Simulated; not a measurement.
# C2H4NSi (charge −1): single-point calculation

System: C2H4NSi, charge −1.
Method: RKS wB97M-V/def2-TZVPPD.

The geometry is a minimum found at another level. The geometry comes from this level: PBE0-D4/def2-TZVPD.

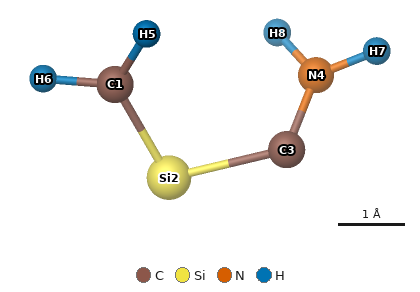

The input geometry (ball-and-stick view, seen at a tilt; atoms are numbered from 1 in the order of the input). Bond lengths as drawn: C–H 1.09 Å, C–N 1.31 Å, C–Si 1.77 to 1.90 Å and H–N 1.02 to 1.03 Å.

### Input
```yaml
crystal:
  periodic: [false, false, false]
  atoms:
    - {symbol: C, position_ang: [-0.561128, 1.451763, -0.189246]}
    - {symbol: Si, position_ang: [-0.048882, 0.825675, 1.384984]}
    - {symbol: C, position_ang: [1.073859, -0.587298, 0.780034]}
    - {symbol: N, position_ang: [0.461993, -1.485837, 0.053553]}
    - {symbol: H, position_ang: [-0.180616, 1.111723, -1.156525]}
    - {symbol: H, position_ang: [-1.174826, 2.351503, -0.268293]}
    - {symbol: H, position_ang: [0.952363, -2.269986, -0.367199]}
    - {symbol: H, position_ang: [-0.522762, -1.397543, -0.237319]}
basis:
  gaussian: {orbitals: "def2-TZVPPD.json"}
total_charge: -1
hamiltonian: {xc: {name: wB97M-V}}
```

Machine: 2 threads of Intel Xeon @ 2.50GHz, 11 GiB of memory available, shared host.

Launch command:
```bash
dft run in.yaml --threads 2 --pin off --events-out ev --progress --plain --max-ram 4352MiB
```

### The program's output
```
Functional definition: wB97M-V
  name "wB97M-V"
  cite "Mardirossian & Head-Gordon, J. Chem. Phys. 144, 214110 (2016) doi:10.1063/1.4952647"
  cite "Becke, J. Chem. Phys. 107, 8554 (1997) doi:10.1063/1.475007"
  cite "Vydrov & Van Voorhis, J. Chem. Phys. 133, 244103 (2010) doi:10.1063/1.3521275"
  # Of w^i u^j: cxij and so on, Table III.
  parameter omega = 0.3/bohr
  parameter cx = 0.15
  parameter cx01 = 1.007
  parameter cx10 = 0.259
  parameter css00 = 0.443
  parameter css04 = -1.437
  parameter css10 = -4.535
  parameter css20 = -3.390
  parameter css43 = 4.278
  parameter cos00 = 1.000
  parameter cos10 = 1.358
  parameter cos20 = 2.924
  parameter cos21 = -8.812
  parameter cos60 = -1.390
  parameter cos61 = 9.142
  parameter b = 6.0
  parameter c = 0.01
  gx(w, u) = 1 - cx + cx01*u + cx10*w
  gss(w, u) = css00 + css04*u^4 + css10*w + css20*w^2 + css43*w^4*u^3
  gos(w, u) = cos00 + cos10*w + (cos20 + cos21*u)*w^2 + (cos60 + cos61*u)*w^6
  exchange = spin_sum(e_x_unif_sr(omega)*gx(b97_w, b97_u_x)) + cx*exact_x_sr(omega) + exact_x_lr(omega)
  correlation = spin_sum(e_c_pw_mod_same_spin*gss(b97_w, b97_u_same))
      + integral(e_c_pw_mod_opposite_spin*gos(b97_w_opposite, b97_u_opposite)) + vv10(b, c)
1073 factors; their error is unknown
307 factors; integrals over basis functions are off by at most 1.7e-5 eV
mean field evaluation 1: about -11500.0672 eV, gradient 3.5e1 eV
mean field evaluation 2: about -11500.1787 eV, gradient 3.5e1 eV
mean field evaluation 4: about -11503.4396 eV, gradient 1.8e0 eV
mean field evaluation 8: about -11503.4596 eV, gradient 8.4e-2 eV
mean field evaluation 16: about -11503.4629 eV, gradient 5.9e-4 eV
mean field -11503.46288186 eV, -422.7444635811 hartree, gradient 2.7e-5 eV, S^2 0.000000; 0 other end points of the search recorded, 0 dependent functions left out
reference -11503.46293814 eV, -422.7444656495 hartree; 19, 19 occupied and 208, 208 virtual orbitals, 1073 factors
Total energy: -11503.46293814 eV, -422.7444656495 hartree
```

### Summary

```csv
quantity,value
outcome,converged
total energy,−11503.4629 eV
SCF solution under orbital rotations,stable
wall time,14 s (CPU time 26 s)
peak memory,0.54 GiB
```
